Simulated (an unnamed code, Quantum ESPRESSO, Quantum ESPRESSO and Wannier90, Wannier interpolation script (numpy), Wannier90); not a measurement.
# Sb: spin Hall conductivity from Wannier functions

Aim: the intrinsic spin Hall conductivity of Sb and its change with filling.

Main program and level: Quantum ESPRESSO and Wannier90; PBE, plane waves, spinors with spin–orbit coupling; Wannier interpolation.

## Step 1: The structure

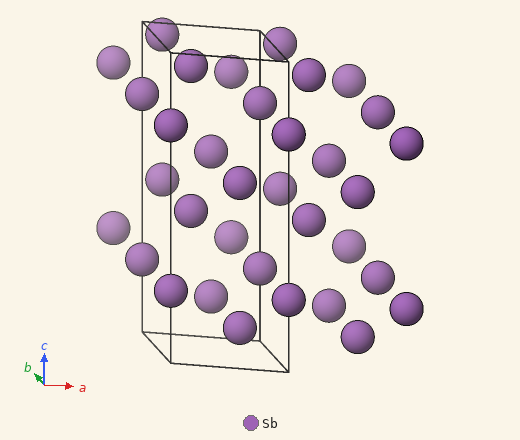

Start, viewed slightly off an axis; antimony purple. 2×2×1 cells are drawn. This picture shows the conventional cell, with its axes. Some periodic images of atoms are drawn too.

The cell is taken from the Crystallography Open Database. 

## Step 2: Self-consistent run

A spin Hall current needs spin–orbit coupling here, so the states are spinors from the start. The run fixes the density and the energy scale for the windows of the Wannier step.

scf.in reads:

```
&control
  calculation = 'scf', prefix = 'w', outdir = './tmp', pseudo_dir = './pseudo'
/
&system
  ibrav = 0, nat = 2, ntyp = 1
  ecutwfc = 68
  occupations = 'smearing', smearing = 'fd', degauss = 0.003675
  nbnd = 39
  noncolin = .true., lspinorb = .true.
/
&electrons
  conv_thr = 1e-09, mixing_beta = 0.4, mixing_mode = 'plain', electron_maxstep = 100
/
CELL_PARAMETERS angstrom
 2.15420000 1.24372795 3.75800000
 -2.15420000 1.24372795 3.75800000
 0.00000000 -2.48745590 3.75800000
ATOMIC_SPECIES
 Sb 1.0 Sb.upf
ATOMIC_POSITIONS crystal
 Sb 0.23349000 0.23349000 0.23349000
 Sb 0.76651000 0.76651000 0.76651000
K_POINTS automatic
 6 6 6 0 0 0
```

Run with:

```console
$ OMP_NUM_THREADS=1 mpirun -n 2 pw.x -nk 2 -in scf.in > scf.out
```

What it wrote:

```text
[excerpt: banner, timings and solver notes left out]
Program PWSCF v.7.5 starts
     bravais-lattice index     =            0
     lattice parameter (alat)  =       8.5164  a.u.
     unit-cell volume          =     407.6768 (a.u.)^3
     number of atoms/cell      =            2
     number of atomic types    =            1
     number of electrons       =        30.00
     number of Kohn-Sham states=           39
     kinetic-energy cutoff     =      68.0000  Ry
     charge density cutoff     =     272.0000  Ry
     scf convergence threshold =      1.0E-09
     mixing beta               =       0.4000
     number of iterations used =            8  plain     mixing
     Exchange-correlation= PBE
                           (   1   4   3   4   0   0   0)
     Non magnetic calculation with spin-orbit
     celldm(1)=   8.516357  celldm(2)=   0.000000  celldm(3)=   0.000000
     celldm(4)=   0.000000  celldm(5)=   0.000000  celldm(6)=   0.000000
     crystal axes: (cart. coord. in units of alat)
               a(1) = (   0.478003   0.275975   0.833877 )
               a(2) = (  -0.478003   0.275975   0.833877 )
               a(3) = (   0.000000  -0.551951   0.833877 )
     reciprocal axes: (cart. coord. in units 2 pi/alat)
               b(1) = (  1.046018  0.603918  0.399739 )
               b(2) = ( -1.046018  0.603918  0.399739 )
               b(3) = (  0.000000 -1.207837  0.399739 )
     PseudoPot. # 1 for Sb read from file:
     ./pseudo/Sb.upf
     Pseudo is Norm-conserving + core correction, Zval = 15.0
     Generated using ONCVPSP code by D. R. Hamann
     atomic species   valence    mass     pseudopotential
     Sb               15.00     1.00000     Sb( 1.00)
     12 Sym. Ops., with inversion, found
   Cartesian axes
     site n.     atom                  positions (alat units)
         1        Sb     tau(   1) = (  -0.0000000   0.0000000   0.5841056  )
         2        Sb     tau(   2) = (  -0.0000000  -0.0000000   1.9175243  )
     number of k points=    32  Fermi-Dirac smearing, width (Ry)=  0.0037
                       cart. coord. in units 2pi/alat
        k(    1) = (   0.0000000   0.0000000   0.0000000), wk =   0.0046296
        k(    2) = (   0.0000000  -0.2013062   0.0666232), wk =   0.0277778
        k(    3) = (   0.0000000  -0.4026123   0.1332465), wk =   0.0277778
        k(    4) = (   0.0000000   0.6039185  -0.1998697), wk =   0.0138889
        k(    5) = (  -0.1743363  -0.1006531   0.1332465), wk =   0.0277778
        k(    6) = (  -0.1743363  -0.3019592   0.1998697), wk =   0.0555556
        k(    7) = (  -0.1743363   0.7045716  -0.1332465), wk =   0.0555556
[... cut ...]
   -18.3270 -18.3270 -18.3116 -18.3116 -18.2839 -18.2839 -18.2501 -18.2501
   -18.2315 -18.2315 -18.2139 -18.2139   0.1653   0.1653   1.7197   1.7197
     5.4183   5.4183   7.6663   7.6663   8.4642   8.4642  12.6428  12.6428
    13.1422  13.1422  15.6038  15.6038  16.0115  16.0115  17.5334
          k = 0.8717 0.5033-0.2665 (  3878 PWs)   bands (ev):
   -19.5424 -19.5424 -19.5235 -19.5235 -19.5013 -19.5013 -19.4943 -19.4943
   -18.3280 -18.3280 -18.3093 -18.3093 -18.2945 -18.2945 -18.2401 -18.2401
   -18.2309 -18.2309 -18.2164 -18.2164  -0.4984  -0.4984   1.8443   1.8443
     7.0738   7.0738   8.1362   8.1362   9.1009   9.1009  12.0346  12.0346
    12.4392  12.4392  13.7141  13.7141  15.8175  15.8175  18.7240
          k = 0.8717 0.3020-0.1999 (  3870 PWs)   bands (ev):
   -19.5418 -19.5418 -19.5278 -19.5278 -19.4974 -19.4974 -19.4917 -19.4917
   -18.3282 -18.3282 -18.3112 -18.3112 -18.2870 -18.2870 -18.2476 -18.2476
   -18.2299 -18.2299 -18.2138 -18.2138   0.0367   0.0367   1.8335   1.8335
     5.8309   5.8309   6.5530   6.5530  10.1320  10.1320  10.9592  10.9592
    14.7092  14.7092  14.9658  14.9658  16.2840  16.2841  16.6175
          k = 0.0000 0.0000-0.5996 (  3864 PWs)   bands (ev):
   -19.5409 -19.5409 -19.5171 -19.5171 -19.5062 -19.5062 -19.4965 -19.4965
   -18.3246 -18.3246 -18.3064 -18.3064 -18.2984 -18.2984 -18.2345 -18.2345
   -18.2290 -18.2290 -18.2264 -18.2264  -0.6412  -0.6412   1.5487   1.5487
     8.9335   8.9335   9.4602   9.4602   9.9691   9.9691  10.5459  10.5459
    10.8626  10.8626  11.6711  11.6711  17.6125  17.6125  19.4595
     the Fermi energy is    10.5648 ev
!    total energy              =    -363.68938492 Ry
     estimated scf accuracy    <          7.9E-11 Ry
     smearing contrib. (-TS)   =      -0.00017757 Ry
     internal energy E=F+TS    =    -363.68920735 Ry
     The total energy is F=E-TS. E is the sum of the following terms:
     one-electron contribution =    -145.77831226 Ry
     hartree contribution      =      88.70957541 Ry
     xc contribution           =     -90.91150032 Ry
     ewald contribution        =    -215.70897018 Ry
     convergence has been achieved in   9 iterations
     XML data file, charge density, pseudopotentials, collected wavefunctions
     Called by init_run:
     Called by electrons:
     Called by c_bands:
     Called by *egterg:
     Called by h_psi:
                                        0.00s GPU  (     738 calls)
     General routines
     Parallel routines
=------------------------------------------------------------------------------=
   JOB DONE.
=------------------------------------------------------------------------------=
=------------------------------------------------------------------------------=
   JOB DONE.
=------------------------------------------------------------------------------=
```

Elapsed: 83 s, on 2 MPI ranks of Arm Neoverse V2, shared host; 2.8 min of CPU time.

This step gave:

| Property | Result |
| --- | --- |
| Fermi energy | 10.56 eV |

The run, held to time reversal, converged; its Fermi energy lies at 10.56 eV on this program's zero.

## Step 3: Reference path

A path that lies mostly off the mesh serves as the test of the interpolation.

bands.in reads:

```
&control
  calculation = 'bands', prefix = 'w', outdir = './tmp', pseudo_dir = './pseudo', verbosity = 'low'
/
&system
  ibrav = 0, nat = 2, ntyp = 1
  ecutwfc = 68
  occupations = 'smearing', smearing = 'fd', degauss = 0.003675
  nbnd = 39
  noncolin = .true., lspinorb = .true.
/
&electrons
  conv_thr = 1e-09, mixing_beta = 0.4, mixing_mode = 'plain', electron_maxstep = 100, diago_full_acc = .true.
/
CELL_PARAMETERS angstrom
 2.15420000 1.24372795 3.75800000
 -2.15420000 1.24372795 3.75800000
 0.00000000 -2.48745590 3.75800000
ATOMIC_SPECIES
 Sb 1.0 Sb.upf
ATOMIC_POSITIONS crystal
 Sb 0.23349000 0.23349000 0.23349000
 Sb 0.76651000 0.76651000 0.76651000
K_POINTS crystal_b
6
 0.00000000 0.00000000 0.00000000 10
 0.50000000 0.50000000 0.50000000 10
 0.76031264 0.23968736 0.50000000 10
 0.50000000 -0.23968736 0.23968736 10
 0.50000000 0.00000000 -0.00000000 10
 0.00000000 0.00000000 0.00000000 10
```

Run with:

```console
$ OMP_NUM_THREADS=1 mpirun -n 2 pw.x -nk 2 -in bands.in > bands.out
```

What it wrote:

```text
[excerpt: banner, timings and solver notes left out]
[banner, memory and clock lines left out]
     bravais-lattice index     =            0
     lattice parameter (alat)  =       8.5164  a.u.
     unit-cell volume          =     407.6768 (a.u.)^3
     number of atoms/cell      =            2
     number of atomic types    =            1
     number of electrons       =        30.00
     number of Kohn-Sham states=           39
     kinetic-energy cutoff     =      68.0000  Ry
     charge density cutoff     =     272.0000  Ry
     Exchange-correlation= PBE
[...]
13.1239  13.1239  13.4260  13.4260  15.5174  15.5174  15.6631
          k = 0.0000 0.0000 0.0000 (  3877 PWs)   bands (ev):
   -19.5526 -19.5526 -19.5336 -19.5336 -19.5035 -19.5035 -19.4893 -19.4893
   -18.3399 -18.3399 -18.3269 -18.3269 -18.3238 -18.3238 -18.2125 -18.2125
   -18.2025 -18.2025 -18.2003 -18.2003  -2.1798  -2.1798   5.7329   5.7329
     8.1109   8.1109   8.8212   8.8212   8.9987   8.9987  12.3977  12.3977
    13.1730  13.1730  13.5061  13.5061  15.6491  15.6491  15.6988
     XML data file, pseudopotentials, collected wavefunctions
                                        0.00s GPU  (    1424 calls)
                                        0.00s GPU  (    1424 calls)
```

The job ended after 1.7 min (2 MPI ranks).

## Step 4: Non-self-consistent run

This interface needs every point of a uniform mesh, without symmetry, and many empty states for the outer window.

nscf.in reads:

```
&control
  calculation = 'nscf', prefix = 'w', outdir = './tmp', pseudo_dir = './pseudo', verbosity = 'low'
/
&system
  ibrav = 0, nat = 2, ntyp = 1
  ecutwfc = 68
  occupations = 'smearing', smearing = 'fd', degauss = 0.003675
  nbnd = 46
  noncolin = .true., lspinorb = .true.
  nosym = .true., noinv = .true.
/
&electrons
  conv_thr = 1e-09, mixing_beta = 0.4, mixing_mode = 'plain', electron_maxstep = 100, diago_full_acc = .true.
/
CELL_PARAMETERS angstrom
 2.15420000 1.24372795 3.75800000
 -2.15420000 1.24372795 3.75800000
 0.00000000 -2.48745590 3.75800000
ATOMIC_SPECIES
 Sb 1.0 Sb.upf
ATOMIC_POSITIONS crystal
 Sb 0.23349000 0.23349000 0.23349000
 Sb 0.76651000 0.76651000 0.76651000
K_POINTS crystal
64
 0.0000000000 0.0000000000 0.0000000000 0.01562500
 0.0000000000 0.0000000000 0.2500000000 0.01562500
 0.0000000000 0.0000000000 0.5000000000 0.01562500
 ... (the rest of the uniform mesh)
```

Run with:

```console
$ OMP_NUM_THREADS=1 mpirun -n 2 pw.x -nk 2 -in nscf.in > nscf.out
```

What it wrote:

```text
[excerpt: banner, timings and solver notes left out]
[banner, memory and clock lines left out]
     bravais-lattice index     =            0
     lattice parameter (alat)  =       8.5164  a.u.
     unit-cell volume          =     407.6768 (a.u.)^3
     number of atoms/cell      =            2
     number of atomic types    =            1
     number of electrons       =        30.00
     number of Kohn-Sham states=           46
     kinetic-energy cutoff     =      68.0000  Ry
     charge density cutoff     =     272.0000  Ry
[...]
-18.3336 -18.3336 -18.3177 -18.3177 -18.3138 -18.3138 -18.2208 -18.2208
   -18.2167 -18.2167 -18.2125 -18.2125  -1.6306  -1.6306   3.5011   3.5011
     8.5620   8.5620   9.1330   9.1330   9.7218   9.7218  11.4927  11.4927
    12.0542  12.0542  12.3324  12.3324  15.5767  15.5767  16.6687  16.6687
    16.6694  16.6694  19.9174  19.9174  20.1949  20.1949
     the Fermi energy is    10.2714 ev
     (compare with:    10.5648 eV, computed in scf)
     XML data file, pseudopotentials, collected wavefunctions
                                        0.00s GPU  (    1819 calls)
                                        0.00s GPU  (    1819 calls)
```

Run time: 3.1 min. Hardware: 2 MPI ranks; 6.1 min of CPU time.

## Step 5: The interface to Wannier90

Overlaps between neighbouring points give spreads and the position operator; the spin matrices serve the spin current.

pw2wan.in reads:

```
&inputpp
  outdir = './tmp', prefix = 'w', seedname = 'w'
  write_mmn = .true., write_amn = .true., write_spn = .true., spn_formatted = .true.
/
```

Run with:

```console
$ OMP_NUM_THREADS=1 mpirun -n 2 pw2wannier90.x -in pw2wan.in > pw2wannier90.out
```

What it wrote:

```text
[excerpt: banner, timings and solver notes left out]
[banner, memory and clock lines left out]
     Reading nscf_save data
     ./tmp/w.save/
     IMPORTANT: XC functional enforced from input :
     Exchange-correlation= PBE
                           (   1   4   3   4   0   0   0)
     Any further DFT definition will be discarded
     Please, verify this is what you really want
     Reading collected, re-writing distributed wavefunctions
      Spin CASE ( non-collinear )
  Wannier mode is: standalone
  -----------------
  *** Reading nnkp
  -----------------
[...]
-0.000000    0.000000    0.584106  1  1  1    1.000000
[... cut ...]
  *** Compute  A projections
  Number of local k points =       64
  AMN calculated
  ---------------
  *** Compute  M
  ---------------
  Number of local k points =       64
  MMN calculated
  ------------------
  *** Compute  Spin
  ------------------
  Number of local k points =       64
  SPIN calculated
  *** Orbital terms are not computed
  *** SHC terms are not computed
  ----------------
  *** Write bands
  ----------------
  *** Plot info is not printed
  *** Parity info is not printed
  ------------
  *** Stop pp
  ------------
     Internal routines:
     Internal routines:
```

Elapsed: 27 s, on 2 MPI ranks; 53 s of CPU time.

## Step 6: Wannier90

The subspace is chosen for smoothness across the zone with the frozen states kept; with no localisation steps the functions are the projections of the trial orbitals on that subspace.

w.win reads:

```
num_wann = 16
num_bands = 26
exclude_bands = 1-20
dis_win_max = 17.54
dis_froz_max = 10.96
dis_num_iter = 100
dis_conv_tol = 1e-7
dis_mix_ratio = 0.8
num_iter = 0
conv_tol = 1e-6
conv_window = 4
num_print_cycles = 50
guiding_centres = true
spinors = true
spn_formatted = true
write_u_matrices = true
begin projections
f=0.233490,0.233490,0.233490:s;p
f=0.766510,0.766510,0.766510:s;p
end projections
begin unit_cell_cart
ang
 2.15420000 1.24372795 3.75800000
 -2.15420000 1.24372795 3.75800000
 0.00000000 -2.48745590 3.75800000
end unit_cell_cart
begin atoms_frac
Sb 0.23349000 0.23349000 0.23349000
Sb 0.76651000 0.76651000 0.76651000
end atoms_frac
mp_grid = 4 4 4
begin kpoints
 0.0000000000 0.0000000000 0.0000000000
 0.0000000000 0.0000000000 0.2500000000
 0.0000000000 0.0000000000 0.5000000000
 ... (the rest of the uniform mesh)
end kpoints
```

Run with:

```console
$ OMP_NUM_THREADS=1 mpirun -n 2 wannier90.x w > wannier90.out
```

What it wrote:

```text
[excerpt: banners, tables of k-points and intermediate centres left out]
                                    SYSTEM
                                    ------
                              Lattice Vectors (Ang)
                    a_1     2.154200   1.243728   3.758000
                    a_2    -2.154200   1.243728   3.758000
                    a_3     0.000000  -2.487456   3.758000
                   Unit Cell Volume:      60.41148  (Ang^3)
                        Reciprocal-Space Vectors (Ang^-1)
                    b_1     1.458357   0.841983   0.557316
                    b_2    -1.458357   0.841983   0.557316
                    b_3    -0.000000  -1.683966   0.557316
 *----------------------------------------------------------------------------*
 |   Site       Fractional Coordinate          Cartesian Coordinate (Ang)     |
 +----------------------------------------------------------------------------+
 | sb   1   0.23349   0.23349   0.23349   |    0.00000  -0.00000   2.63237    |
 | sb   2   0.76651   0.76651   0.76651   |   -0.00000  -0.00000   8.64163    |
 *----------------------------------------------------------------------------*
                                ------------
                                K-POINT GRID
                                ------------
             Grid size =  4 x  4 x  4      Total points =   64
 *---------------------------------- MAIN ------------------------------------*
 |  Number of Wannier Functions               :                16             |
 |  Number of Objective Wannier Functions     :                16             |
 |  Number of input Bloch states              :                26             |
[... cut ...]
                   ------------------------------------------
 +---------------------------------------------------------------------+<-- DIS
 |  Iter     Omega_I(i-1)      Omega_I(i)      Delta (frac.)    Time   |<-- DIS
 +---------------------------------------------------------------------+<-- DIS
[... further iterations ...]
             <<<      Delta < 1.000E-07  over  3 iterations     >>>
             <<< Disentanglement convergence criteria satisfied >>>
        Final Omega_I    25.69290973 (Ang^2)
 +----------------------------------------------------------------------------+
 Writing checkpoint file w.chk... done
 *------------------------------- WANNIERISE ---------------------------------*
[... further iterations ...]
 | Iter  Delta Spread     RMS Gradient      Spread (Ang^2)  |<-- CONV
 +--------------------------------------------------------------------+<-- CONV
 Initial State
      0     0.375E+02     0.0000000000       37.5161973513  <-- CONV
 Final State
  WF centre and spread    1  (  0.000000, -0.000000,  2.625292 )     1.54767276
  WF centre and spread    2  ( -0.000000, -0.000000,  2.625292 )     1.54767276
  WF centre and spread    3  (  0.000000,  0.000000,  2.601235 )     2.60171521
  WF centre and spread    4  ( -0.000000, -0.000000,  2.601235 )     2.60171521
  WF centre and spread    5  (  0.000000, -0.066909,  2.671511 )     2.61479839
  WF centre and spread    6  (  0.000000, -0.066909,  2.671511 )     2.61479839
  WF centre and spread    7  ( -0.000000,  0.069825,  2.671479 )     2.61486297
  WF centre and spread    8  ( -0.000000,  0.069825,  2.671479 )     2.61486297
  WF centre and spread    9  (  0.000000,  0.000000,  8.648708 )     1.54767276
  WF centre and spread   10  (  0.000000,  0.000000,  8.648708 )     1.54767276
  WF centre and spread   11  (  0.000000,  0.000000,  8.672765 )     2.60171521
  WF centre and spread   12  (  0.000000,  0.000000,  8.672765 )     2.60171521
  WF centre and spread   13  ( -0.000000,  0.066909,  8.602489 )     2.61479839
  WF centre and spread   14  ( -0.000000,  0.066909,  8.602489 )     2.61479839
  WF centre and spread   15  (  0.000000, -0.069825,  8.602521 )     2.61486297
  WF centre and spread   16  ( -0.000000, -0.069825,  8.602521 )     2.61486297
  Sum of centres and spreads (  0.000000,  0.000000, 90.192000 )    37.51619735
         Spreads (Ang^2)       Omega I      =    25.692909728
        ================       Omega D      =     0.045721438
                               Omega OD     =    11.777566185
    Final Spread (Ang^2)       Omega Total  =    37.516197351
 Writing checkpoint file w.chk... done
 *---------------------------------------------------------------------------*
 |                               PLOTTING                                    |
 *---------------------------------------------------------------------------*
 All done: wannier90 exiting
```

This step gave:

```
gauge-invariant spread : 25.69 Å²
diagonal spread        : 0.04572 Å²
off-diagonal spread    : 11.78 Å²
total spread           : 37.52 Å²
```

(Part 1 of 2 ends here.)

[Logs and program files are shortened in this print: banners, set-up blocks, solver, clock and traceback lines can be left out without a mark of their own.]

[Logs are printed without paths, hosts, clocks, repeated set-up lines and the standing remarks that a program may print on its own settings, such as how far it seeks lower states.]

[Hosts, paths, dates, database ids (printed as entryN), source tags and the programs' standing remarks are cut or masked in the printed files.]

[Where a cell is said to come from a database of computed structures, the database is the Materials Project.]

[Lattice constants of own cells that a recipe calls measured were typed without a cited source.]
